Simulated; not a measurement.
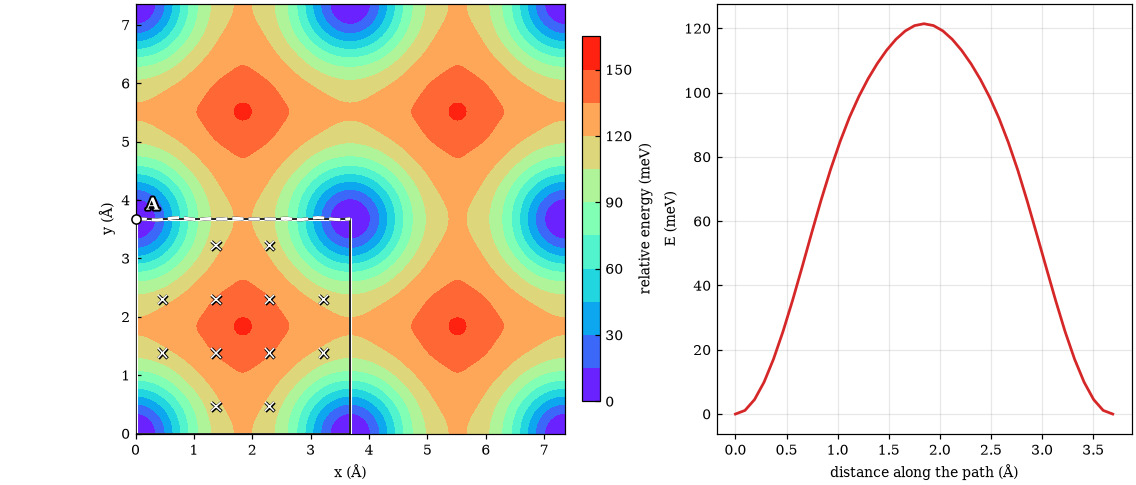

F on a two-dimensional sheet of Hf₃Te₂ (5 atoms of substrate and one adsorbate in a 1 × 1 cell). F is moved over the surface cell at a fixed height above a rigid substrate; the origin of the map has the adsorbate above Te5; the height is held at 2.80 Å. Places are given modulo a cell vector. The map is drawn in real space over the plane of the surface. The scan uses an 8 × 8 grid; 13 points were computed and 39 follow by symmetry. At 12 points there is no value. All energies are given in meV relative to the lowest grid point. With one adsorbate in each 1 × 1 cell, its nearest image is 3.7 Å away, so neighbouring adsorbates interact. At a fixed height the lowest place need not be the adsorption site. Level of theory: DFT PBE+D3(BJ), scalar-relativistic, plane waves, PAW. Settings: cutoff 420 eV, k-mesh 7×7×1, gaussian smearing 0.1 eV, spin-polarised.

Drawn: filled contours, crosses at grid points without a value, a line along the lowest path, the outline of one cell of the 2 × 2 shown, the energy along the path at the right, the start A. Between grid points the surface is interpolated.

> Describe the path and its barrier.

The easiest path leads from the well at the top site over a surface Te atom, (0/8, 0/8) of the cell vectors to its copy one period on. Its highest point lies about 121 meV above the bottom of the first well on the interpolated surface, at a bridge site between two Te atoms, (4/8, 0/8) of the cell vectors. This is the barrier on the constrained surface; relaxing the other coordinates would change it.

PAW datasets: the set soft_1.

Cost: the run behind this (6 atoms in its input) took 30 min of wall time on 2 threads of Arm Neoverse V2. The command was `dft run input.yaml --threads 2 --pin off --max-ram 6144MiB --backend cpu --events-out ev --progress --plain --runs-dir out`. The host was shared, and the program was a development build.
